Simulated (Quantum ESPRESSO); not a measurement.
**Strain and the band edges of LiC**

Aim: how do the band edges of LiC move and split under small strains?

Calculated with Quantum ESPRESSO 7.5; DFT PBEsol, scalar-relativistic, plane waves, PseudoDojo stringent norm-conserving pseudopotentials.

## Step 1: The structure

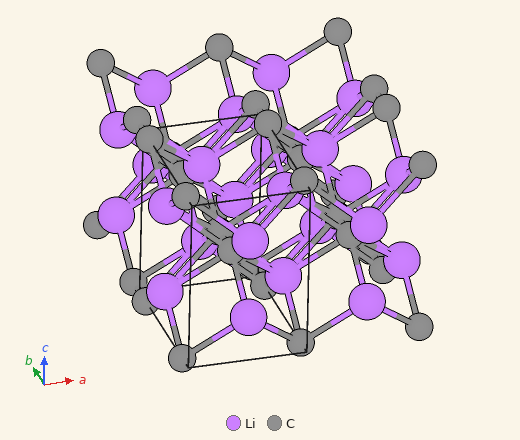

Start, viewed slightly off an axis; lithium purple, carbon grey. 2×2×1 cells are drawn. This picture shows the conventional cell, with its axes. Some periodic images of atoms are drawn too.

## Step 2: Ground state

The self-consistent density of the unstrained cell, on which its band runs build.

scf.in

```
 &control
    calculation='scf',
    prefix='x',
    outdir='./tmp',
    pseudo_dir='./pseudo',
    tprnfor=.true.,
    tstress=.true.,
 /
 &system
    ibrav=0,
    nat=4,
    ntyp=2,
    ecutwfc=96.0,
    occupations='fixed',
    nbnd=9,
 /
 &electrons
    conv_thr=1.0d-12,
    mixing_beta=0.7,
    electron_maxstep=100,
 /
ATOMIC_SPECIES
 Li      6.9400  Li.upf
 C      12.0110  C.upf
CELL_PARAMETERS angstrom
    -1.826000000    2.415600000    2.717200000
     1.826000000   -2.415600000    2.717200000
     1.826000000    2.415600000   -2.717200000
ATOMIC_POSITIONS crystal
 Li     0.736000000   0.236000000   0.500000000
 Li     0.264000000   0.764000000   0.500000000
 C      0.126900000   0.000000000   0.126900000
 C      0.873100000   0.000000000   0.873100000
K_POINTS automatic
 8 8 8 0 0 0
```

Launch:

```
> OMP_NUM_THREADS=1 mpirun -n 4 pw.x -nk 4 -in scf.in > scf.out
```

Log:

```text
Program PWSCF v.7.5

     This program is part of the open-source Quantum ESPRESSO suite
     for quantum simulation of materials; please cite
         "P. Giannozzi et al., J. Phys.:Condens. Matter 21 395502 (2009);
         "P. Giannozzi et al., J. Phys.:Condens. Matter 29 465901 (2017);
         "P. Giannozzi et al., J. Chem. Phys. 152 154105 (2020);
     in publications or presentations arising from this work. More details at

     Message from routine setup:
[...]
Total force =     0.161527     Total SCF correction =     0.000000

     Computing stress (Cartesian axis) and pressure

          total   stress  (Ry/bohr**3)                   (kbar)     P=       17.82
  -0.00014302   0.00000000   0.00000000          -21.04        0.00        0.00
   0.00000000   0.00067224   0.00000000            0.00       98.89        0.00
  -0.00000000   0.00000000  -0.00016588           -0.00        0.00      -24.40

     Writing all to output data dir ./tmp/x.save/ :
     XML data file, charge density, pseudopotentials, collected wavefunctions

   JOB DONE.
[key lines of the parts left out:]
!    total energy              =     -53.01243604 Ry
convergence has been achieved in  12 iterations
```

Run time: 20 s. Hardware: 4 MPI ranks of Arm Neoverse V2, shared host; peak memory 0.1 GiB; 79 s of CPU time.

Numbers from this step:

| Quantity | Value |
| --- | --- |
| free energy | -721.2709 eV |
| energy per atom | -180.3177 eV |
| volume per atom | 11.99 Å³ |
| pressure | 1.782 GPa |
| gap on the ground-state mesh | 3.431 eV |

At this level the gap is 3.43 eV on the k-mesh of the self-consistent run, which can miss the band edges.

## Step 3: Curvature at the band edges

Central differences along 13 directions give the curvature at each extremum. Two step lengths are used, which the caption names.

bands.in

```
 &control
  verbosity = 'high'
    calculation='bands',
    prefix='x',
    outdir='./tmp',
    pseudo_dir='./pseudo',
 /
 &system
  nbnd = 17
    ibrav=0,
    nat=4,
    ntyp=2,
    ecutwfc=96.0,
    occupations='fixed',
 /
 &electrons
  diago_full_acc = .true.
  diago_thr_init = 1.0d-9
    conv_thr=1.0d-12,
    mixing_beta=0.7,
    electron_maxstep=100,
 /
ATOMIC_SPECIES
 Li      6.9400  Li.upf
 C      12.0110  C.upf
CELL_PARAMETERS angstrom
    -1.826000000    2.415600000    2.717200000
     1.826000000   -2.415600000    2.717200000
     1.826000000    2.415600000   -2.717200000
ATOMIC_POSITIONS crystal
 Li     0.736000000   0.236000000   0.500000000
 Li     0.264000000   0.764000000   0.500000000
 C      0.126900000   0.000000000   0.126900000
 C      0.873100000   0.000000000   0.873100000
K_POINTS crystal
 265
   0.000000000  0.000000000  0.000000000 1
  -0.002324935  0.002324935  0.002324935 1
   0.003075637 -0.003075637  0.003075637 1
   0.003459646  0.003459646 -0.003459646 1
   0.000530827 -0.000530827  0.003818782 1
  -0.003818782  0.003818782 -0.000530827 1
   0.000802362  0.004090317 -0.000802362 1
  -0.004090317 -0.000802362  0.004090317 1
      [... 257 more points cut here ...]
```

Launch:

```
> OMP_NUM_THREADS=1 mpirun -n 4 pw.x -nk 4 -in bands.in > bands.out
```

Log:

```text
[banner, memory and clock lines left out]
Program PWSCF v.7.5

     Atomic positions and unit cell read from directory:
     ./tmp/x.save/

     Message from routine setup:
     using ibrav=0 with symmetry is DISCOURAGED, use correct ibrav instead

     G-vector sticks info

     bravais-lattice index     =            0
     lattice parameter (alat)  =       7.6883  a.u.
     unit-cell volume          =     323.5221 (a.u.)^3
     number of atoms/cell      =            4
     number of atomic types    =            2
     number of electrons       =        14.00
[...]
k = 0.0052-0.0000-0.0000 (  5101 PWs)   bands (ev):

   -41.8269 -41.7829 -11.4672  -1.2385  -1.0441   0.2696   0.4065   4.2607
[...]
17.4967

          k = 0.0000 0.0052 0.0000 (  5101 PWs)   bands (ev):

[...]
17.4960

          k = 0.0000 0.0000 0.0052 (  5103 PWs)   bands (ev):

[...]
17.4964

     [... levels at further points cut ...]
          k = 0.2636 0.4182-0.0299 (  5130 PWs)   bands (ev):

   -41.8179 -41.7900 -11.2491  -2.6808  -0.7572  -0.6548   0.7536   5.4847
     6.4882   9.6550  10.4710  12.0134  13.0397  14.1708  14.8473  16.7641
    17.8896

     XML data file, pseudopotentials, collected wavefunctions
```

The job ended after 45 s (4 MPI ranks; peak memory 0.08 GiB; 3 min of CPU time).

This step gave:

| Quantity | Value |
| --- | --- |
| gap | 3.431 eV |
| least direct gap at the extrema | 3.695 eV |

Principal masses from central differences at 0.008 and 0.03 1/Å; none where several bands meet, where no mass tensor could be fitted or where the gap at the point is too small for a parabola; 0.04 and 0.08 1/Å away from Γ, extrapolated to zero step, since the plane-wave count jumps with k. Band extrema:

```tsv
band	point	k1	k2	k3	valleys in the zone	degeneracy	E - E_VBM (eV)	direct gap there (eV)	m1 (m_e)	m2 (m_e)	m3 (m_e)	DOS mass of one valley (m_e)	conductivity mass (m_e)	non-parabolicity (1/eV)
conduction	Γ	0	0	0	1	1	3.431	3.854	0.473	0.491	1.3	0.67	0.609	-
conduction	T	0	0	-0.5	2	1	3.497	3.695	0.628	0.885	0.931	0.803	0.79	-
conduction	R	0	-0.5	0	2	1	3.677	4.495	0.452	1.43	1.65	1.02	0.853	-
valence	W	0.25	0.25	0.25	2	1	0	4.107	0.921	3.36	4.27	2.36	1.85	-
valence	(0.16,-0.16,0.37)	0.1612	-0.1612	0.3709	4	1	-0.063	4.968	0.924	3.53	4.43	2.44	1.89	-
```

The refined gap is 3.431 eV, within a few meV of the value on the ground-state mesh.

## Step 4: Ground state of the strained cell: uniform, +1 %

Uniform scaling of the cell gives the volume potentials and the stiffness against it.

The cell differs from the one that the last finished run ended in (a 4.068 → 4.109 Å, b 4.068 → 4.109 Å, c 4.068 → 4.109 Å).

relax.in

```
 &control
    calculation='relax',
    prefix='x',
    outdir='./tmp',
    pseudo_dir='./pseudo',
    tprnfor=.true.,
    tstress=.true.,
    forc_conv_thr=1.5d-04,
    etot_conv_thr=1.0d-06,
    nstep=40,
 /
 &system
    ibrav=0,
    nat=4,
    ntyp=2,
    ecutwfc=96.0,
    occupations='fixed',
    nbnd=9,
 /
 &electrons
    conv_thr=1.0d-10,
    mixing_beta=0.7,
    electron_maxstep=100,
 /
 &ions
 /
ATOMIC_SPECIES
 Li      6.9400  Li.upf
 C      12.0110  C.upf
CELL_PARAMETERS angstrom
    -1.844260000    2.439756000    2.744372000
     1.844260000   -2.439756000    2.744372000
     1.844260000    2.439756000   -2.744372000
ATOMIC_POSITIONS crystal
 Li     0.736000000   0.236000000   0.500000000
 Li     0.264000000   0.764000000   0.500000000
 C      0.126900000   0.000000000   0.126900000
 C      0.873100000   0.000000000   0.873100000
K_POINTS automatic
 6 6 6 0 0 0
```

Launch:

```
> OMP_NUM_THREADS=1 mpirun -n 4 pw.x -nk 4 -in relax.in > relax.out
```

Log:

```text
[banner, memory and clock lines left out]
Program PWSCF v.7.5

     Message from routine setup:
     using ibrav=0 with symmetry is DISCOURAGED, use correct ibrav instead

     G-vector sticks info

     bravais-lattice index     =            0
     lattice parameter (alat)  =       7.7652  a.u.
     unit-cell volume          =     333.3252 (a.u.)^3
     number of atoms/cell      =            4
     number of atomic types    =            2
     number of electrons       =        14.00
[...]
bfgs converged in  10 scf cycles and   8 bfgs steps
     (criteria: energy <  1.0E-06 Ry, force <  1.5E-04 Ry/Bohr)

     End of BFGS Geometry Optimization

     Final energy             =     -53.0144550496 Ry

     File ./tmp/x.bfgs deleted, as requested
Begin final coordinates

ATOMIC_POSITIONS (crystal)
[...]
C                0.1292918302        0.0000000000        0.1292918302
C                0.8707081698        0.0000000000        0.8707081698
End final coordinates

     XML data file, charge density, pseudopotentials, collected wavefunctions
[key lines of the parts left out:]
!    total energy              =     -53.01445505 Ry
convergence has been achieved in   6 iterations
```

It took 75 s on 4 MPI ranks; peak memory 0.14 GiB.

Step by step:

```tsv
step	energy less that of the first step (eV)	largest force (eV/Å)
1	0.0000	1.9213
2	0.0865	3.6722
3	-0.0217	0.1527
4	-0.0219	0.0347
5	-0.0219	0.0297
6	-0.0220	0.0377
7	-0.0221	0.0392
8	-0.0221	0.0252
9	-0.0221	0.0075
10	-0.0221	0.0007
```

The atoms that moved most (Å):

```tsv
atom	dx	dy	dz	length
C3	0.000	0.012	0.000	0.012
C4	0.000	-0.012	0.000	0.012
Li2	0.000	0.000	-0.009	0.009
Li1	0.000	0.000	0.009	0.009
```

The relaxation ends 5.5 meV an atom lower, with a largest force of 7.1e-4 eV/Å.

## Step 5: Strained cell: uniform, +1 %

The levels at the band extrema in this cell.

bands.in

```
 &control
  verbosity = 'high'
    calculation='bands',
    prefix='x',
    outdir='./tmp',
    pseudo_dir='./pseudo',
 /
 &system
  nbnd = 14
    ibrav=0,
    nat=4,
    ntyp=2,
    ecutwfc=96.0,
    occupations='fixed',
 /
 &electrons
  diago_full_acc = .true.
  diago_thr_init = 1.0d-9
    conv_thr=1.0d-10,
    mixing_beta=0.7,
    electron_maxstep=100,
 /
 ATOMIC_SPECIES
 Li      6.9400  Li.upf
 C      12.0110  C.upf
CELL_PARAMETERS angstrom
    -1.844260000    2.439756000    2.744372000
     1.844260000   -2.439756000    2.744372000
     1.844260000    2.439756000   -2.744372000
ATOMIC_POSITIONS crystal
 Li     0.737576483   0.237576483   0.500000000
 Li     0.262423517   0.762423517   0.500000000
 C      0.129291830   0.000000000   0.129291830
 C      0.870708170   0.000000000   0.870708170
K_POINTS crystal
 6
   0.000000000  0.000000000  0.000000000 1
   0.500000000  0.500000000  0.000000000 1
   0.000000000  0.000000000  0.500000000 1
   0.500000000  0.000000000  0.500000000 1
   0.000000000  0.500000000  0.000000000 1
   0.250000000  0.250000000  0.250000000 1
```

Launch:

```
> OMP_NUM_THREADS=1 mpirun -n 4 pw.x -nk 4 -in bands.in > bands.out
```

Log:

```text
[banner, memory and clock lines left out]
Program PWSCF v.7.5

     Atomic positions and unit cell read from directory:
     ./tmp/x.save/

     Message from routine setup:
     using ibrav=0 with symmetry is DISCOURAGED, use correct ibrav instead

     G-vector sticks info

     bravais-lattice index     =            0
     lattice parameter (alat)  =       7.7652  a.u.
     unit-cell volume          =     333.3252 (a.u.)^3
     number of atoms/cell      =            4
     number of atomic types    =            2
     number of electrons       =        14.00
[...]
k = 0.5570 0.4211 0.0000 (  5282 PWs)   bands (ev):

   -42.0313 -42.0069 -11.1115  -2.6497  -1.2488  -0.7358   0.5147   4.0698
     6.0502  10.6091  10.8062  11.6898  12.3427  13.1059

          k = 0.5570 0.8421 0.3743 (  5306 PWs)   bands (ev):

   -42.0246 -42.0136 -11.1153  -2.0275  -1.9939  -0.1985  -0.1329   4.2145
     7.8520   8.5782   9.1442  12.4224  13.3481  13.4596

     [... levels at further points cut ...]
          k = 0.5570 0.4211 0.3743 (  5300 PWs)   bands (ev):

   -42.0246 -42.0136 -11.1054  -2.5464  -1.4232  -1.0445   0.7018   4.6886
     6.4154   9.9090  11.0583  11.5061  11.6475  12.7940

     XML data file, pseudopotentials, collected wavefunctions
```

Wall time 2 s (4 MPI ranks); peak memory 0.14 GiB.

From the highest filled level of the list; bands 1 to 7 are filled. Levels at the listed points:

```tsv
k1	k2	k3	band 5 (eV)	band 6 (eV)	band 7 (eV)	band 8 (eV)	band 9 (eV)	band 10 (eV)
0	0	0	-1.835	-0.4496	-0.3278	3.272	6.37	7.307
0.5	0.5	0	-1.951	-1.438	-0.1871	3.368	5.348	9.907
0	0	0.5	-1.951	-1.438	-0.1871	3.368	5.348	9.907
0.5	0	0.5	-2.696	-0.9003	-0.8347	3.513	7.15	7.876
0	0.5	0	-2.696	-0.9003	-0.8347	3.513	7.15	7.876
0.25	0.25	0.25	-2.125	-1.746	0	3.987	5.714	9.207
```

## Step 6: Ground state of the strained cell: uniform, -1 %

The opposite sign, so that central differences cancel the even orders.

The cell differs from the one that the last finished run ended in (a 4.109 → 4.028 Å, b 4.109 → 4.028 Å, c 4.109 → 4.028 Å).

relax.in, as its differences from that of step 4:

```diff
@@ -30,5 +30,5 @@
 CELL_PARAMETERS angstrom
-    -1.844260000    2.439756000    2.744372000
-     1.844260000   -2.439756000    2.744372000
-     1.844260000    2.439756000   -2.744372000
+    -1.807740000    2.391444000    2.690028000
+     1.807740000   -2.391444000    2.690028000
+     1.807740000    2.391444000   -2.690028000
 ATOMIC_POSITIONS crystal
```

Launch:

```
> OMP_NUM_THREADS=1 mpirun -n 4 pw.x -nk 4 -in relax.in > relax.out
```

Log:

```text
[banner, memory and clock lines left out]
Program PWSCF v.7.5

     Message from routine setup:
     using ibrav=0 with symmetry is DISCOURAGED, use correct ibrav instead

     G-vector sticks info

     bravais-lattice index     =            0
     lattice parameter (alat)  =       7.6114  a.u.
     unit-cell volume          =     313.9132 (a.u.)^3
     number of atoms/cell      =            4
     number of atomic types    =            2
     number of electrons       =        14.00
[...]
bfgs converged in  10 scf cycles and   8 bfgs steps
     (criteria: energy <  1.0E-06 Ry, force <  1.5E-04 Ry/Bohr)

     End of BFGS Geometry Optimization

     Final energy             =     -53.0168390330 Ry

     File ./tmp/x.bfgs deleted, as requested
Begin final coordinates

ATOMIC_POSITIONS (crystal)
[...]
C                0.1316128365        0.0000000000        0.1316128365
C                0.8683871635        0.0000000000        0.8683871635
End final coordinates

     XML data file, charge density, pseudopotentials, collected wavefunctions
[key lines of the parts left out:]
!    total energy              =     -53.01683903 Ry
convergence has been achieved in   6 iterations
```

Elapsed: 60 s, on 4 MPI ranks; peak memory 0.14 GiB; 4 min of CPU time.

Relaxation path:

```tsv
step	energy less that of the first step (eV)	largest force (eV/Å)
1	0.0000	4.0244
2	0.3712	6.7383
3	-0.0836	0.6455
4	-0.0865	0.0822
5	-0.0868	0.0573
6	-0.0871	0.0954
7	-0.0873	0.0936
8	-0.0874	0.0347
9	-0.0874	0.0078
10	-0.0874	0.0001
```

The atoms that moved most (Å):

```tsv
atom	dx	dy	dz	length
C3	0.000	0.023	0.000	0.023
C4	0.000	-0.023	0.000	0.023
Li1	0.000	0.000	0.015	0.015
Li2	0.000	0.000	-0.015	0.015
```

The relaxation ends 22 meV an atom lower, with a largest force of 1.1e-4 eV/Å.

## Step 7: Strained cell: uniform, -1 %

bands.in, as its differences from that of step 5:

```diff
@@ -26,10 +26,10 @@
 CELL_PARAMETERS angstrom
-    -1.844260000    2.439756000    2.744372000
-     1.844260000   -2.439756000    2.744372000
-     1.844260000    2.439756000   -2.744372000
+    -1.807740000    2.391444000    2.690028000
+     1.807740000   -2.391444000    2.690028000
+     1.807740000    2.391444000   -2.690028000
 ATOMIC_POSITIONS crystal
- Li     0.737576483   0.237576483   0.500000000
- Li     0.262423517   0.762423517   0.500000000
- C      0.129291830   0.000000000   0.129291830
- C      0.870708170   0.000000000   0.870708170
+ Li     0.738704266   0.238704266   0.500000000
+ Li     0.261295734   0.761295734   0.500000000
+ C      0.131612836   0.000000000   0.131612836
+ C      0.868387164   0.000000000   0.868387164
 K_POINTS crystal
```

Launch:

```
> OMP_NUM_THREADS=1 mpirun -n 4 pw.x -nk 4 -in bands.in > bands.out
```

Log:

```text
[banner, memory and clock lines left out]
Program PWSCF v.7.5

     Atomic positions and unit cell read from directory:
     ./tmp/x.save/

     Message from routine setup:
     using ibrav=0 with symmetry is DISCOURAGED, use correct ibrav instead

     G-vector sticks info

     bravais-lattice index     =            0
     lattice parameter (alat)  =       7.6114  a.u.
     unit-cell volume          =     313.9132 (a.u.)^3
     number of atoms/cell      =            4
     number of atomic types    =            2
     number of electrons       =        14.00
[...]
k = 0.5570 0.4211 0.0000 (  4994 PWs)   bands (ev):

   -41.5184 -41.4886 -10.8482  -2.3843  -1.0112  -0.4874   0.8355   4.3589
     6.4250  11.2399  11.5589  12.4433  13.3303  13.9132

          k = 0.5570 0.8421 0.3743 (  4980 PWs)   bands (ev):

   -41.5096 -41.4976 -10.8512  -1.8230  -1.7003   0.1044   0.1539   4.4537
     8.2806   9.1788   9.7108  13.4189  14.1345  14.3458

     [... levels at further points cut ...]
          k = 0.5570 0.4211 0.3743 (  4972 PWs)   bands (ev):

   -41.5095 -41.4975 -10.8405  -2.2682  -1.2019  -0.8379   1.0523   5.0211
     6.8056  10.5223  11.8526  12.1780  12.4262  13.6674

     XML data file, pseudopotentials, collected wavefunctions
```

It took 1.9 s on 4 MPI ranks; peak memory 0.14 GiB; 7.2 s of CPU time.

From the highest filled level of the list; bands 1 to 7 are filled. Levels at the listed points:

```tsv
k1	k2	k3	band 5 (eV)	band 6 (eV)	band 7 (eV)	band 8 (eV)	band 9 (eV)	band 10 (eV)
0	0	0	-1.932	-0.4517	-0.3287	3.161	6.396	7.566
0.5	0.5	0	-2.063	-1.54	-0.2168	3.307	5.373	10.19
0	0	0.5	-2.063	-1.54	-0.2168	3.307	5.373	10.19
0.5	0	0.5	-2.753	-0.9479	-0.8984	3.401	7.228	8.127
0	0.5	0	-2.753	-0.9479	-0.8984	3.401	7.228	8.127
0.25	0.25	0.25	-2.254	-1.89	0	3.969	5.753	9.47
```

## Step 8: Ground state of the strained cell: along x, +1 %

A stretch along x gives the potentials and stresses for that axis.

The cell differs from the one that the last finished run ended in (a 4.028 → 4.077 Å, b 4.028 → 4.077 Å, c 4.028 → 4.077 Å, α 126.7 → 126.2°, γ 96.2 → 96.4°).

relax.in, as its differences from that of step 6:

```diff
@@ -30,5 +30,5 @@
 CELL_PARAMETERS angstrom
-    -1.807740000    2.391444000    2.690028000
-     1.807740000   -2.391444000    2.690028000
-     1.807740000    2.391444000   -2.690028000
+    -1.844260000    2.415600000    2.717200000
+     1.844260000   -2.415600000    2.717200000
+     1.844260000    2.415600000   -2.717200000
 ATOMIC_POSITIONS crystal
```

Launch:

```
> OMP_NUM_THREADS=1 mpirun -n 4 pw.x -nk 4 -in relax.in > relax.out
```

Log:

```text
[banner, memory and clock lines left out]
Program PWSCF v.7.5

     Message from routine setup:
     using ibrav=0 with symmetry is DISCOURAGED, use correct ibrav instead

     G-vector sticks info

     bravais-lattice index     =            0
     lattice parameter (alat)  =       7.7039  a.u.
     unit-cell volume          =     326.7574 (a.u.)^3
     number of atoms/cell      =            4
     number of atomic types    =            2
     number of electrons       =        14.00
[...]
bfgs converged in  11 scf cycles and   9 bfgs steps
     (criteria: energy <  1.0E-06 Ry, force <  1.5E-04 Ry/Bohr)

     End of BFGS Geometry Optimization

     Final energy             =     -53.0155490986 Ry

     File ./tmp/x.bfgs deleted, as requested
Begin final coordinates

ATOMIC_POSITIONS (crystal)
[...]
C                0.1304611548        0.0000000000        0.1304611548
C                0.8695388452        0.0000000000        0.8695388452
End final coordinates

     XML data file, charge density, pseudopotentials, collected wavefunctions
[key lines of the parts left out:]
!    total energy              =     -53.01554910 Ry
convergence has been achieved in   6 iterations
```

Wall time 82 s (4 MPI ranks); peak memory 0.14 GiB; 5.4 min of CPU time.

Relaxation path:

```tsv
step	energy less that of the first step (eV)	largest force (eV/Å)
1	0.0000	2.9496
2	0.2022	5.2917
3	-0.0480	0.3538
4	-0.0489	0.0547
5	-0.0491	0.0471
6	-0.0492	0.0519
7	-0.0494	0.0585
8	-0.0495	0.0431
9	-0.0496	0.0140
10	-0.0496	0.0050
11	-0.0496	0.0000
```

The atoms that moved most (Å):

```tsv
atom	dx	dy	dz	length
C4	0.000	-0.017	0.000	0.017
C3	0.000	0.017	0.000	0.017
Li2	0.000	0.000	-0.013	0.013
Li1	0.000	0.000	0.013	0.013
```

The relaxed structure:

```cif
data_structure
_symmetry_space_group_name_H-M 'P 1'
_symmetry_Int_Tables_number 1
_cell_length_a 4.0767
_cell_length_b 4.0767
_cell_length_c 4.0767
_cell_angle_alpha 126.206
_cell_angle_beta 107.326
_cell_angle_gamma 96.402
_cell_volume 48.42
loop_
_atom_site_label
_atom_site_type_symbol
_atom_site_fract_x
_atom_site_fract_y
_atom_site_fract_z
_atom_site_occupancy
Li1 Li 0.73835 0.23835 0.50000 1
Li2 Li 0.26165 0.76165 0.50000 1
C3 C 0.13046 0.00000 0.13046 1
C4 C 0.86954 0.00000 0.86954 1
```

The relaxation ends 12 meV an atom lower, with a largest force of 3.6e-5 eV/Å.

[end of part 1 of 3]

[Launcher and loader lines and one remark on files are left out of these logs.]

[Logs are printed without paths, hosts, clocks, repeated set-up lines and the standing remarks that a program may print on its own settings, such as how far it seeks lower states.]

[Hosts, paths, dates, database ids (printed as entryN), source tags and the programs' standing remarks are cut or masked in the printed files.]
